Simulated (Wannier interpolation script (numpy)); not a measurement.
# The intrinsic spin Hall effect of BiSb

BiSb (space group R3m, No. 160), with a = 4.453 Å and c = 11.925 Å. The sum runs over 84 × 84 × 84 k-points of a Wannier model, built from a PBE run with spin–orbit coupling in Quantum ESPRESSO on 4 × 4 × 4 points, with Fermi occupations at 300 K. In σ^z_xy the upper letter is the direction of the spin, the lower ones those of current and field. The unit, (ħ/e) S/cm, gives half the numbers of ħ/2e. Here x lies along a and z along c.

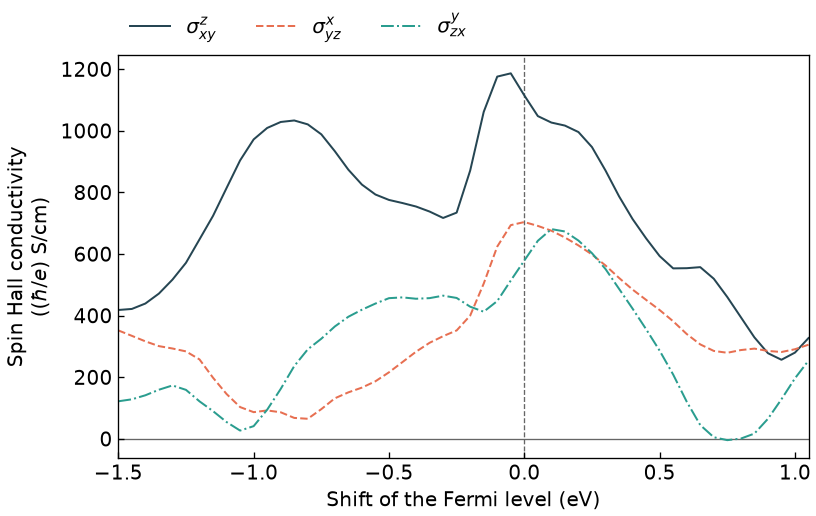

The component σ^z_xy of the neutral crystal, at zero shift, is 1120 (ħ/e) S/cm. Within 0.1 eV to either side it lies between 1030 and 1190 (ħ/e) S/cm. σ^z_xy keeps its sign over the range shown. The unnamed code, with its own potentials, gives 1110 (ħ/e) S/cm for the same cell (σ^z_xy). Small kinks in the curve can come from the finite mesh. The other components shown are σ^x_yz = 704 and σ^y_zx = 579 (ħ/e) S/cm at the Fermi level, so the response depends on how spin and current lie to the crystal axes. Shifting the Fermi level leaves the bands as they are, which real doping does only roughly. The sum holds the intrinsic contribution only, without scattering. The structure is taken as given: this run doesn't tell whether it is the form that the compound takes at room conditions.

Unless a measurement is named, the values are calculated.

Wall times in the study that this comes from, which may hold more runs than are used here (PBE, spin-orbit, BiSb, 2 atoms, cutoff 925.2 eV), on shared hosts:

| program | run | k-mesh | hardware | wall time |
| --- | --- | --- | --- | --- |
| Quantum ESPRESSO's pw.x | SCF | 6×6×6 | 2 MPI ranks of Arm Neoverse V2 | 84 s |
| Quantum ESPRESSO's pw.x | states at fixed density | 4×4×4 | 2 MPI ranks of Arm Neoverse V2 | 3.4 min |
| Wannier interpolation script | sums over meshes up to 84×84×84 | 4×4×4 | 2 threads of Arm Neoverse V2 | 33 s |

Each time is that of one step. Some steps read the files of earlier runs, which need not all be listed here.
